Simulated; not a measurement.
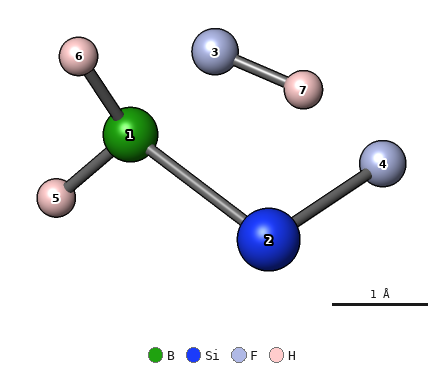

The input geometry (ball-and-stick view, seen at a tilt; atoms are numbered from 1 in the order of the input).

# BSiH3F2: geometry relaxation

BSiH3F2, computed with RKS PBE0-D4/def2-TZVP.

Figures and captions count atoms from 1; the log counts them from 0 in places.

The program's output:
```
Functional definition: PBE0
  name "PBE0"
  cite "Adamo & Barone, J. Chem. Phys. 110, 6158 (1999) doi:10.1063/1.478522"
  cite "Perdew, Burke & Ernzerhof, Phys. Rev. Lett. 77, 3865 (1996) doi:10.1103/PhysRevLett.77.3865"
  parent pbe
  parameter a = 0.25
  parameter kappa = 0.804
  parameter beta = 0.06672455060314922
  exchange = (1 - a)*pbe_x(kappa = kappa, mu = beta*pi^2/3) + a*exact_x
  correlation = pbe_c(beta = beta)
881 factors; their error is unknown
mean field evaluation 1: about -14025.6605 eV, gradient 3.9e1 eV
mean field evaluation 2: about -14024.3114 eV, gradient 5.0e1 eV
mean field evaluation 4: about -14028.9069 eV, gradient 2.5e0 eV
mean field evaluation 8: about -14028.9742 eV, gradient 2.6e-1 eV
mean field evaluation 16: about -14028.9743 eV, gradient 1.6e-5 eV
mean field -14028.97426817 eV, -515.5552951751 hartree, gradient 1.6e-5 eV, S^2 0.000000; 0 other end points of the search recorded, 0 dependent functions left out
the calculation of the forces begins
reference -14028.97429451 eV, -515.5552961429 hartree; 20, 20 occupied and 128, 128 virtual orbitals, 881 factors
relax step   1: F+E_penalty+E_count = -14029.07310891 eV  Δ(F+E_penalty+E_count) = +0.000e0 eV  max|allowed force component| = 6.737e-1 eV/Å  Δτ_max = 0.0000 Å  (28 SCF iters, accepted)
these checks for a lower state are left out or cut short: starts, cluster_reference, orbital_swaps, neighbouring_geometries, increment
881 factors; their error is unknown
mean field -14028.99932108 eV, -515.5562158523 hartree, gradient 1.4e-5 eV, S^2 0.000000; 0 other end points of the search recorded, 0 dependent functions left out
the calculation of the forces begins
reference -14028.99934738 eV, -515.5562168189 hartree; 20, 20 occupied and 128, 128 virtual orbitals, 881 factors
relax step   2: F+E_penalty+E_count = -14029.09826548 eV  Δ(F+E_penalty+E_count) = -2.516e-2 eV  max|allowed force component| = 4.434e-1 eV/Å  Δτ_max = 0.0184 Å  (33 SCF iters, accepted)
these checks for a lower state are left out or cut short: starts, cluster_reference, orbital_swaps, neighbouring_geometries, increment
881 factors; their error is unknown
mean field -14029.01416869 eV, -515.5567614919 hartree, gradient 1.5e-5 eV, S^2 0.000000; 0 other end points of the search recorded, 0 dependent functions left out
the calculation of the forces begins
reference -14029.01419501 eV, -515.5567624594 hartree; 20, 20 occupied and 128, 128 virtual orbitals, 881 factors
relax step   3: F+E_penalty+E_count = -14029.11324942 eV  Δ(F+E_penalty+E_count) = -1.498e-2 eV  max|allowed force component| = 2.142e-1 eV/Å  Δτ_max = 0.0218 Å  (33 SCF iters, accepted)
these checks for a lower state are left out or cut short: starts, cluster_reference, orbital_swaps, neighbouring_geometries, increment
881 factors; their error is unknown
mean field evaluation 32: about -14028.9578 eV, gradient 3.7e-2 eV
mean field -14029.01128732 eV, -515.5566556037 hartree, gradient 2.7e-5 eV, S^2 0.000000; 0 other end points of the search recorded, 0 dependent functions left out
the calculation of the forces begins
reference -14029.01131362 eV, -515.5566565702 hartree; 20, 20 occupied and 128, 128 virtual orbitals, 881 factors
relax step   4: F+E_penalty+E_count = -14029.11026031 eV  Δ(F+E_penalty+E_count) = +2.989e-3 eV  max|allowed force component| = 3.084e-1 eV/Å  Δτ_max = 0.0476 Å  (32 SCF iters, rejected (line search))
these checks for a lower state are left out or cut short: starts, cluster_reference, orbital_swaps, neighbouring_geometries, increment
881 factors; their error is unknown
mean field -14029.02487729 eV, -515.5571550259 hartree, gradient 1.7e-5 eV, S^2 0.000000; 0 other end points of the search recorded, 0 dependent functions left out
the calculation of the forces begins
reference -14029.02490363 eV, -515.5571559939 hartree; 20, 20 occupied and 128, 128 virtual orbitals, 881 factors
relax step   5: F+E_penalty+E_count = -14029.12390415 eV  Δ(F+E_penalty+E_count) = -1.065e-2 eV  max|allowed force component| = 1.271e-1 eV/Å  Δτ_max = 0.0237 Å  (33 SCF iters, accepted)
these checks for a lower state are left out or cut short: starts, cluster_reference, orbital_swaps, neighbouring_geometries, increment
881 factors; their error is unknown
mean field -14029.01662820 eV, -515.5568518772 hartree, gradient 1.9e-5 eV, S^2 0.000000; 0 other end points of the search recorded, 0 dependent functions left out
the calculation of the forces begins
reference -14029.01665465 eV, -515.5568528494 hartree; 20, 20 occupied and 128, 128 virtual orbitals, 881 factors
relax step   6: F+E_penalty+E_count = -14029.11527424 eV  Δ(F+E_penalty+E_count) = +8.630e-3 eV  max|allowed force component| = 3.721e-1 eV/Å  Δτ_max = 0.0725 Å  (32 SCF iters, rejected (line search))
these checks for a lower state are left out or cut short: starts, cluster_reference, orbital_swaps, neighbouring_geometries, increment
881 factors; their error is unknown
mean field -14029.03495888 eV, -515.5575255173 hartree, gradient 1.5e-5 eV, S^2 0.000000; 0 other end points of the search recorded, 0 dependent functions left out
the calculation of the forces begins
reference -14029.03498532 eV, -515.5575264890 hartree; 20, 20 occupied and 128, 128 virtual orbitals, 881 factors
relax step   7: F+E_penalty+E_count = -14029.13387282 eV  Δ(F+E_penalty+E_count) = -9.969e-3 eV  max|allowed force component| = 1.036e-1 eV/Å  Δτ_max = 0.0363 Å  (32 SCF iters, accepted)
these checks for a lower state are left out or cut short: starts, cluster_reference, orbital_swaps, neighbouring_geometries, increment
881 factors; their error is unknown
mean field evaluation 64: about -14029.0244 eV, gradient 9.7e-6 eV
mean field -14029.02441825 eV, -515.5571381566 hartree, gradient 9.8e-6 eV, S^2 0.000000; 0 other end points of the search recorded, 0 dependent functions left out
the calculation of the forces begins
reference -14029.02444468 eV, -515.5571391276 hartree; 20, 20 occupied and 128, 128 virtual orbitals, 881 factors
relax step   8: F+E_penalty+E_count = -14029.12304292 eV  Δ(F+E_penalty+E_count) = +1.083e-2 eV  max|allowed force component| = 2.836e-1 eV/Å  Δτ_max = 0.0500 Å  (33 SCF iters, rejected (line search))
these checks for a lower state are left out or cut short: starts, cluster_reference, orbital_swaps, neighbouring_geometries, increment
881 factors; their error is unknown
mean field -14029.03784841 eV, -515.5576317058 hartree, gradient 1.3e-5 eV, S^2 0.000000; 0 other end points of the search recorded, 0 dependent functions left out
the calculation of the forces begins
reference -14029.03787489 eV, -515.5576326788 hartree; 20, 20 occupied and 128, 128 virtual orbitals, 881 factors
relax step   9: F+E_penalty+E_count = -14029.13666372 eV  Δ(F+E_penalty+E_count) = -2.791e-3 eV  max|allowed force component| = 3.905e-2 eV/Å  Δτ_max = 0.0250 Å  (32 SCF iters, accepted)
these checks for a lower state are left out or cut short: starts, cluster_reference, orbital_swaps, neighbouring_geometries, increment
881 factors; their error is unknown
mean field -14029.03804858 eV, -515.5576390617 hartree, gradient 1.3e-5 eV, S^2 0.000000; 0 other end points of the search recorded, 0 dependent functions left out
the calculation of the forces begins
reference -14029.03807505 eV, -515.5576400347 hartree; 20, 20 occupied and 128, 128 virtual orbitals, 881 factors
relax step  10: F+E_penalty+E_count = -14029.13680928 eV  Δ(F+E_penalty+E_count) = -1.456e-4 eV  max|allowed force component| = 1.316e-2 eV/Å  Δτ_max = 0.0061 Å  (33 SCF iters, accepted)
these checks for a lower state are left out or cut short: starts, cluster_reference, orbital_swaps, neighbouring_geometries, increment
881 factors; their error is unknown
mean field -14029.03806418 eV, -515.5576396352 hartree, gradient 1.3e-5 eV, S^2 0.000000; 0 other end points of the search recorded, 0 dependent functions left out
the calculation of the forces begins
reference -14029.03809066 eV, -515.5576406081 hartree; 20, 20 occupied and 128, 128 virtual orbitals, 881 factors
relax step  11: F+E_penalty+E_count = -14029.13684237 eV  Δ(F+E_penalty+E_count) = -3.309e-5 eV  max|allowed force component| = 1.648e-3 eV/Å  Δτ_max = 0.0019 Å  (34 SCF iters, accepted)
881 factors; their error is unknown
mean field evaluation 96: about -14028.9869 eV, gradient 2.7e-2 eV
```

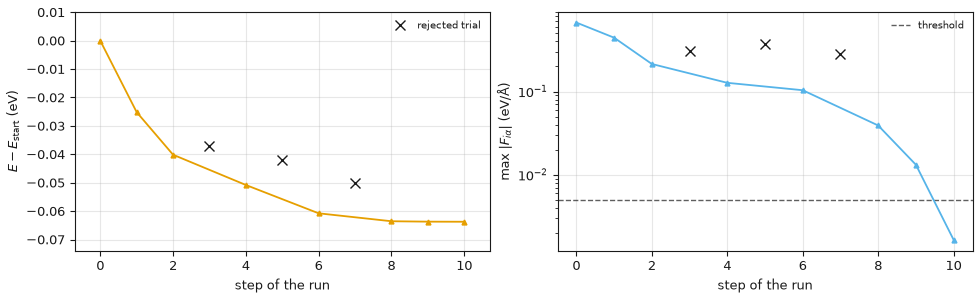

Progress of the relaxation, step by step (the first geometry is step 0 here and step 1 in the log).

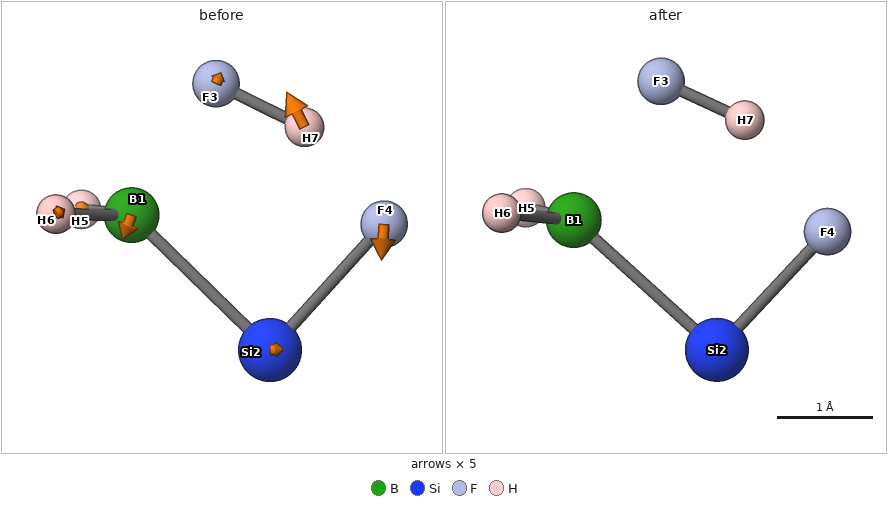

Before (left) and after (right) the relaxation, at one scale (ball-and-stick view, seen at a tilt). The orange arrows give the displacements, magnified 5 times. The largest move after the best rigid fit is that of H7, 0.085 Å. By element the largest moves are H 0.085 Å, F 0.079 Å, B 0.057 Å, Si 0.030 Å. Among the contacts that change: Si2–F4 1.797 → 1.714 Å, F3–H7 1.043 → 0.977 Å, B1–H5 1.227 → 1.203 Å. Among the angles that change: B1–Si2–F4 88.3° → 91.4°, Si2–B1–H5 113.8° → 116.7°. Over 10 geometry steps the energy falls by 0.064 eV. Largest force component: 0.67 eV/Å at the start, 0.0016 eV/Å at the end. The line search rejected the trial steps at points 3, 5, 7 (counted from 0) and went back. (Atoms are counted from 1 in the order of the input.)

```
mean field -14029.03806418 eV, -515.5576396352 hartree, gradient 6.9e-5 eV, S^2 0.000000; 1 other end points of the search recorded, 0 dependent functions left out
the calculation of the forces begins
reference -14029.03809066 eV, -515.5576406081 hartree; 20, 20 occupied and 128, 128 virtual orbitals, 881 factors
Total energy: -14029.13686885 eV, -515.5612706397 hartree
Atom 0 at    -0.596870     0.647474     0.161656 Å, force     0.000753    -0.000378    -0.000584 eV/Å
Atom 1 at    -0.868915    -1.277294     0.775566 Å, force    -0.000118    -0.000804     0.000275 eV/Å
Atom 2 at     0.972010     0.500832    -0.559773 Å, force     0.000375     0.001647    -0.000608 eV/Å
Atom 3 at     0.660215    -1.735406     0.150992 Å, force     0.000005    -0.000520     0.000207 eV/Å
Atom 4 at    -1.269530     1.020019    -0.763143 Å, force     0.000209     0.000273     0.000308 eV/Å
Atom 5 at    -0.407540     1.467756     1.020565 Å, force    -0.000058     0.000082    -0.000227 eV/Å
Atom 6 at     1.108425    -0.450619    -0.387428 Å, force    -0.001167    -0.000300     0.000629 eV/Å
Dipole moment:     0.111119    -0.115909    -0.024596 e Å
```

Trajectory as extended XYZ (Å, eV, eV/Å), 11 frames, from step=1 to step=11:
```
7
Properties=species:S:1:pos:R:3:forces:R:3 step=1 energy=-14029.07311
B    -0.5450    0.6547    0.1396   -0.3185   0.2973   0.0760
Si   -0.8860   -1.2520    0.7774    0.6030  -0.0245  -0.2867
F     0.9506    0.5001   -0.5434   -0.0499  -0.6737   0.1882
F     0.7184   -1.7065    0.1070   -0.4926   0.2329   0.1857
H    -1.2905    1.0137   -0.7661    0.3289  -0.1136   0.2874
H    -0.4200    1.4814    1.0360    0.0173  -0.2834  -0.3516
H     1.0703   -0.5185   -0.3521   -0.0881   0.5650  -0.0990
7
Properties=species:S:1:pos:R:3:forces:R:3 step=2 energy=-14029.09827
B    -0.5571    0.6528    0.1458   -0.0889   0.1501  -0.0023
Si   -0.8751   -1.2538    0.7731    0.3927  -0.1324  -0.1583
F     0.9357    0.4941   -0.5351    0.0921  -0.3858   0.0502
F     0.7180   -1.7004    0.1063   -0.4434   0.0992   0.1931
H    -1.2724    1.0154   -0.7633    0.0799  -0.0501   0.1150
H    -0.4116    1.4773    1.0212   -0.0228  -0.1065  -0.0976
H     1.0604   -0.5126   -0.3495   -0.0096   0.4256  -0.1000
7
Properties=species:S:1:pos:R:3:forces:R:3 step=3 energy=-14029.11325
B    -0.5560    0.6506    0.1451   -0.1075  -0.0068   0.0490
Si   -0.8669   -1.2568    0.7696    0.1142  -0.0676  -0.0377
F     0.9378    0.4909   -0.5360    0.1119  -0.0449  -0.0436
F     0.7005   -1.6895    0.1134   -0.1731  -0.1725   0.1269
H    -1.2643    1.0100   -0.7570   -0.0407   0.0249  -0.0591
H    -0.4096    1.4664    1.0144    0.0139   0.0529   0.0558
H     1.0563   -0.4988   -0.3510    0.0813   0.2142  -0.0912
7
Properties=species:S:1:pos:R:3:forces:R:3 step=4 energy=-14029.11026 accepted=F
B    -0.5684    0.6578    0.1432   -0.0381  -0.1262   0.0273
Si   -0.8576   -1.2564    0.7645    0.0748  -0.1402   0.0444
F     0.9552    0.4859   -0.5265   -0.0199   0.0728  -0.1920
F     0.7163   -1.7044    0.1498   -0.3084  -0.0344   0.0034
H    -1.2669    1.0328   -0.7601    0.0214   0.0096  -0.0671
H    -0.4218    1.4606    1.0235    0.0454   0.0546   0.0580
H     1.0410   -0.5035   -0.3959    0.2248   0.1638   0.1260
7
Properties=species:S:1:pos:R:3:forces:R:3 step=5 energy=-14029.12390
B    -0.5656    0.6510    0.1464   -0.0942  -0.0469   0.0546
Si   -0.8599   -1.2624    0.7693   -0.0313  -0.0477   0.0328
F     0.9466    0.4920   -0.5384    0.0816   0.0297  -0.0846
F     0.6919   -1.7028    0.1310   -0.0678  -0.1226   0.0343
H    -1.2630    1.0178   -0.7595   -0.0379   0.0239  -0.0682
H    -0.4111    1.4629    1.0169    0.0225   0.0594   0.0609
H     1.0589   -0.4858   -0.3672    0.1271   0.1041  -0.0297
7
Properties=species:S:1:pos:R:3:forces:R:3 step=6 energy=-14029.11527 accepted=F
B    -0.6266    0.6390    0.1839    0.3567   0.2937  -0.2799
Si   -0.8619   -1.2896    0.7784    0.0310  -0.1820   0.0203
F     0.9457    0.5001   -0.5521    0.2234  -0.3721   0.0494
F     0.6746   -1.7403    0.1339   -0.1930   0.1397   0.0864
H    -1.2443    1.0321   -0.7738   -0.1757  -0.1046   0.1377
H    -0.3955    1.4902    1.0052   -0.1487  -0.1207   0.0759
H     1.1058   -0.4587   -0.3770   -0.0937   0.3460  -0.0898
7
Properties=species:S:1:pos:R:3:forces:R:3 step=7 energy=-14029.13387
B    -0.5842    0.6501    0.1548   -0.0167  -0.0603   0.0210
Si   -0.8677   -1.2683    0.7739    0.0330  -0.0332  -0.0052
F     0.9632    0.4974   -0.5510   -0.0047   0.1036  -0.0432
F     0.6729   -1.7163    0.1427   -0.0570  -0.0795   0.0327
H    -1.2654    1.0128   -0.7652   -0.0251   0.0486  -0.0279
H    -0.4049    1.4598    1.0230   -0.0043   0.0638   0.0192
H     1.0839   -0.4627   -0.3797    0.0748  -0.0431   0.0034
7
Properties=species:S:1:pos:R:3:forces:R:3 step=8 energy=-14029.12304 accepted=F
B    -0.6088    0.6457    0.1714    0.0642   0.2079  -0.0840
Si   -0.8534   -1.2942    0.7748   -0.1468  -0.0009   0.0599
F     0.9501    0.4984   -0.5533    0.2422  -0.2836   0.0096
F     0.6651   -1.7657    0.1422    0.0036   0.2139  -0.0185
H    -1.2650    1.0419   -0.7660    0.0052  -0.1633   0.1451
H    -0.4093    1.4992    1.0078   -0.0545  -0.2214  -0.0393
H     1.1191   -0.4526   -0.3785   -0.1139   0.2473  -0.0728
7
Properties=species:S:1:pos:R:3:forces:R:3 step=9 energy=-14029.13666
B    -0.5921    0.6477    0.1596   -0.0390  -0.0104   0.0208
Si   -0.8691   -1.2768    0.7762    0.0041   0.0224  -0.0075
F     0.9689    0.5011   -0.5567    0.0157   0.0146  -0.0162
F     0.6610   -1.7324    0.1495    0.0101  -0.0200  -0.0026
H    -1.2686    1.0180   -0.7637    0.0066   0.0038   0.0032
H    -0.4074    1.4669    1.0209    0.0013   0.0021  -0.0068
H     1.1051   -0.4519   -0.3874    0.0012  -0.0125   0.0092
7
Properties=species:S:1:pos:R:3:forces:R:3 step=10 energy=-14029.13681
B    -0.5977    0.6479    0.1621    0.0036  -0.0022  -0.0014
Si   -0.8687   -1.2779    0.7756    0.0056   0.0053  -0.0039
F     0.9737    0.4999   -0.5601   -0.0131   0.0132   0.0028
F     0.6607   -1.7354    0.1505   -0.0076  -0.0040   0.0047
H    -1.2703    1.0207   -0.7630    0.0071  -0.0040   0.0032
H    -0.4084    1.4690    1.0207    0.0029  -0.0065  -0.0053
H     1.1085   -0.4515   -0.3873    0.0015  -0.0017  -0.0001
7
Properties=species:S:1:pos:R:3:forces:R:3 step=11 energy=-14029.13684
B    -0.5969    0.6475    0.1617    0.0008  -0.0004  -0.0006
Si   -0.8689   -1.2773    0.7756   -0.0001  -0.0008   0.0003
F     0.9720    0.5008   -0.5598    0.0004   0.0016  -0.0006
F     0.6602   -1.7354    0.1510    0.0000  -0.0005   0.0002
H    -1.2695    1.0200   -0.7631    0.0002   0.0003   0.0003
H    -0.4075    1.4678    1.0206   -0.0001   0.0001  -0.0002
H     1.1084   -0.4506   -0.3874   -0.0012  -0.0003   0.0006
```

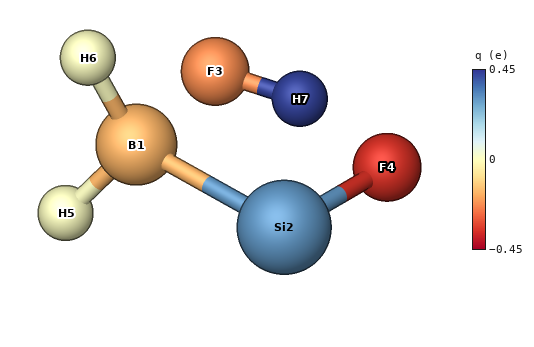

Mulliken charges, as the colour of each atom (ball-and-stick view, seen at a tilt; atoms are numbered from 1 in the order of the input). By element: B −0.16, Si +0.30, F −0.35 to −0.22 and H 0.00 to +0.43 e.

The run was set up as follows.

Input file:
```yaml
crystal:
  periodic: [false, false, false]
  atoms:
    - {symbol: B, position_ang: [-0.544960, 0.654670, 0.139612]}
    - {symbol: Si, position_ang: [-0.886041, -1.252025, 0.777430]}
    - {symbol: F, position_ang: [0.950597, 0.500063, -0.543389]}
    - {symbol: F, position_ang: [0.718413, -1.706499, 0.106981]}
    - {symbol: H, position_ang: [-1.290467, 1.013676, -0.766074]}
    - {symbol: H, position_ang: [-0.420015, 1.481420, 1.035979]}
    - {symbol: H, position_ang: [1.070269, -0.518543, -0.352106]}
basis:
  gaussian: {orbitals: def2-TZVP}
hamiltonian: {xc: pbe0, dispersion: d4}
relax: {f_tol: 0.005, max_steps: 200}
```

Launch command:
```bash
dft run in.yaml --threads 2 --pin off --events-out ev --progress --plain --max-ram 4352MiB
```

Summary:

| quantity | value |
| --- | --- |
| outcome | converged |
| total energy | −14029.1369 eV |
| mean-field energy | −14029.0381 eV |
| dispersion energy | −0.0988 eV |
| SCF solution under orbital rotations | stable |
| largest force (length of the vector) at the end | 0.002 eV/Å |
| dipole moment | 0.78 D |
| hardware | 2 threads of AMD EPYC, 15 GiB of memory available, shared host |
| wall time | 11 s (CPU time 20 s) |
| peak memory | 0.29 GiB |
